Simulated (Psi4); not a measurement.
# C2H3F (SMILES C=CF) at M06-L/def2-TZVP

What is the vertical ionisation energy of C2H3F at M06-L/def2-TZVP? 

Program for the calculation: Psi4 1.11.

1 further run of the same task is left out (set aside as unsound or not needed).

**Experimental background.**

NIST CCCBDB quotes, for the gas: dipole moment 1.43 D.

How close the calculation comes is told below.

### Step 1. The molecule

C2H3F: 6 atoms, total charge 0, spin state singlet. SMILES: `C=CF`. Geometry: relaxed at PBE0-D4/def2-TZVP.

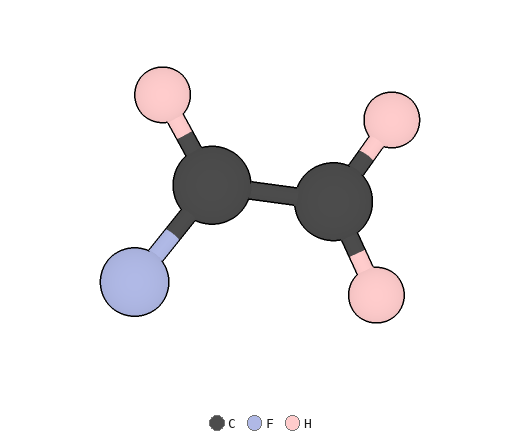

Viewed from a chosen angle; carbon dark grey, fluorine light blue, hydrogen pink.

### Step 2. Energy and gradient at M06-L/def2-TZVP

File c2h3f.in:

```
memory 1600 MB

molecule mol {
  C     -0.536200     0.076400    -0.442800
  C      0.490000    -0.016300     0.376600
  F      0.966200    -1.192400     0.795500
  H     -1.043900    -0.803300    -0.816600
  H     -0.880200     1.054100    -0.749700
  H      1.046100     0.817400     0.790700
  symmetry c1
  no_reorient
  no_com
}

set globals {
  basis def2-TZVP
  puream true
  e_convergence 1e-09
  d_convergence 1e-08
  scf_type pk
  dft_radial_points 99
  dft_spherical_points 590
}

result, w = gradient("m06-l", return_wfn=True)
```

Launch:

```console
$ psi4 -n 1 c2h3f.in c2h3f.out
```

c2h3f.out:

```text
[...]
  Running in c1 symmetry.
[...]
  Nuclear repulsion =   67.793297819280994
[...]
  Multiplicity = 1
[...]
  Nalpha       = 12
  Nbeta        = 12
[...]
    Number of basis functions: 111
[...]
   @RKS iter   1:  -177.60161521863915   -2.53649e-01   6.61137e-03 ADIIS/DIIS
[...]
   @RKS iter  12:  -177.86935654015855   -1.33582e-12   1.95155e-09 DIIS
[...]
    Orbital Energies [Eh]
    ---------------------
    Doubly Occupied:
       1A    -24.509976     2A    -10.130816     3A    -10.047676
       4A     -1.206097     5A     -0.736732     6A     -0.573001
       7A     -0.491898     8A     -0.447036     9A     -0.420220
      10A     -0.375936    11A     -0.333689    12A     -0.243476
[...]
  @RKS Final Energy:  -177.86935654015855
   => Energetics <=
    Nuclear Repulsion Energy =             67.7932978192809941
    One-Electron Energy =                -377.7446599574901143
    Two-Electron Energy =                 154.4947940145783605
    DFT Exchange-Correlation Energy =     -22.4127884165277997
    Empirical Dispersion Energy =           0.0000000000000000
    VV10 Nonlocal Energy =                  0.0000000000000000
    Total Energy =                       -177.8693565401585488
[...]
 Multipole Moments:
 ------------------------------------------------------------------------------------
     Multipole            Electronic (a.u.)      Nuclear  (a.u.)        Total (a.u.)
 ------------------------------------------------------------------------------------
 L = 1.  Multiply by 2.5417464519 to convert [e a0] to [Debye]
 Dipole X            :        -14.3889222           14.2496688           -0.1392533
 Dipole Y            :         18.0130838          -17.5797442            0.4333396
 Dipole Z            :        -11.4386795           11.3132234           -0.1254561
 Magnitude           :                                                    0.4721377
[...]
  -Total Gradient:
     Atom            X                  Y                   Z
    ------   -----------------  -----------------  -----------------
       1        0.000656343130    -0.000529874909     0.000538757679
       2       -0.000096044888     0.000054143448    -0.000096242166
       3       -0.000244745973    -0.000088905457    -0.000187403989
       4       -0.000358135929    -0.001768054604    -0.000219866610
       5       -0.000155396762     0.001990536515    -0.000190475695
       6        0.000202228434     0.000328258155     0.000159087752
[...]
```

Wall time 87 s (1 thread of Intel Xeon Platinum 8259CL at 2.50GHz (Skylake/Cascade Lake), shared host); peak memory 0.63 GiB.

### Step 3. The doublet cation at the same level

File c2h3f.inp:

```
memory 1.6 GB

molecule {
  1 2
  C
  C 1 R2
  F 2 R3 1 A3
  H 1 R4 2 A4 3 D4
  H 1 R5 4 A5 2 D5
  H 2 R6 1 A6 5 D6

  R2 = 1.316471
  R3 = 1.336209
  A3 = 122.33772
  R4 = 1.082293
  A4 = 121.56065
  D4 = 0.00027
  R5 = 1.080935
  A5 = 119.1985
  D5 = -179.996
  R6 = 1.084335
  A6 = 125.68503
  D6 = 0.00785
  units angstrom
  symmetry c1
}

set basis def2-TZVP
set reference uks
set puream true
set e_convergence 1e-09
set d_convergence 1e-08
set scf_type pk
set dft_radial_points 99
set dft_spherical_points 590
set maxiter 100

energy_value, wavefunction = gradient('m06-l', return_wfn=True)
oeprop(wavefunction, 'QUADRUPOLE', 'DIPOLE', 'MAYER_INDICES', title='M06-L')
print_variables()
```

Launch:

```console
$ psi4 -i c2h3f.inp -o c2h3f.out -n 1
```

c2h3f.out:

```text
[...]
  Running in c1 symmetry.
[...]
  Nuclear repulsion =   67.793301165398759
[...]
  Multiplicity = 2
[...]
  Nalpha       = 12
  Nbeta        = 11
[...]
    Number of basis functions: 111
[...]
   @UKS iter   1:  -177.32454384229570    2.34224e-02   5.19038e-03 ADIIS/DIIS
[...]
   @UKS iter  13:  -177.49143606878357   -2.70006e-12   3.56357e-09 DIIS
[...]
   @S^2 Observed:                7.537781535E-01
[...]
    Orbital Energies [Eh]
    ---------------------
    Alpha Occupied:
       1A    -24.830370     2A    -10.475053     3A    -10.396543
       4A     -1.512501     5A     -1.082736     6A     -0.875809
       7A     -0.794758     8A     -0.757462     9A     -0.734541
      10A     -0.674495    11A     -0.630561    12A     -0.588832
    Alpha Virtual:
      13A     -0.345354    14A     -0.197655    15A     -0.155875
      16A     -0.142062    17A     -0.075867    18A     -0.027980
      19A     -0.014232    20A     -0.001859    21A      0.048272
      22A      0.069180    23A      0.071586    24A      0.106637
      25A      0.148706    26A      0.172688    27A      0.200484
[...]
  @UKS Final Energy:  -177.49143606878357
   => Energetics <=
    Nuclear Repulsion Energy =             67.7933011653987592
    One-Electron Energy =                -370.2467163605251699
    Two-Electron Energy =                 147.0521482226652097
    DFT Exchange-Correlation Energy =     -22.0901690963223842
    Empirical Dispersion Energy =           0.0000000000000000
    VV10 Nonlocal Energy =                  0.0000000000000000
    Total Energy =                       -177.4914360687835710
[...]
  -Total Gradient:
     Atom            X                  Y                   Z
    ------   -----------------  -----------------  -----------------
       1       -0.000001440868     0.008656745316     0.079006462007
       2        0.000015220029     0.038534270163    -0.118261103046
       3       -0.000005071333    -0.044529391335     0.036865704612
       4       -0.000001455343     0.002141529745     0.002923590746
       5       -0.000001560089    -0.002308097272     0.002338928020
       6       -0.000005698725    -0.002514533748    -0.002882189984
[...]
 Multipole Moments:
 ------------------------------------------------------------------------------------
     Multipole            Electronic (a.u.)      Nuclear  (a.u.)        Total (a.u.)
 ------------------------------------------------------------------------------------
 L = 1.  Multiply by 2.5417464519 to convert [e a0] to [Debye]
 Dipole X            :          0.0001717           -0.0002186           -0.0000469
 Dipole Y            :         -1.6958765            2.7445386            1.0486622
 Dipole Z            :          2.2660553           -3.3588691           -1.0928138
 Magnitude           :                                                    1.5145739
 L = 2.  Multiply by 1.3450342976 to convert [e a0^2] to [Debye ang]
 Quadrupole XX       :        -10.9633651            0.0000001          -10.9633649
 Quadrupole XY       :          0.0009300           -0.0011134           -0.0001834
[...]
```

It took 2 min on 1 thread of Intel Xeon Platinum 8259CL at 2.50GHz (Skylake/Cascade Lake), shared host; peak memory 0.64 GiB.

### Step 4. Outcome

At M06-L/def2-TZVP:

```
                                          quantity          value
                       singlet C2H3F: total energy  -177.86936 Eh
                      singlet C2H3F: dipole moment         1.20 D
                        singlet C2H3F: HOMO energy       -6.63 eV
                        singlet C2H3F: LUMO energy       -0.46 eV
                      singlet C2H3F: HOMO–LUMO gap        6.17 eV
           singlet C2H3F: largest force on an atom     0.103 eV/Å
                      doublet cation: total energy  -177.49144 Eh
doublet cation: HOMO energy (highest over α and β)      -16.02 eV
 doublet cation: LUMO energy (lowest over α and β)      -13.83 eV
                              doublet cation: ⟨S²⟩          0.754
          doublet cation: largest force on an atom     6.396 eV/Å
vertical ionisation energy (to the doublet cation)      10.284 eV
```

Removing an electron at fixed nuclei costs 10.28 eV (992 kJ/mol). The negative HOMO energy of the first species, 6.63 eV, lies 3.66 eV below that difference. At M06-L/def2-TZVP: Experiment gives 1.43 D for the dipole moment (NIST CCCBDB), so the computed value is 0.23 D (16 %) too low.
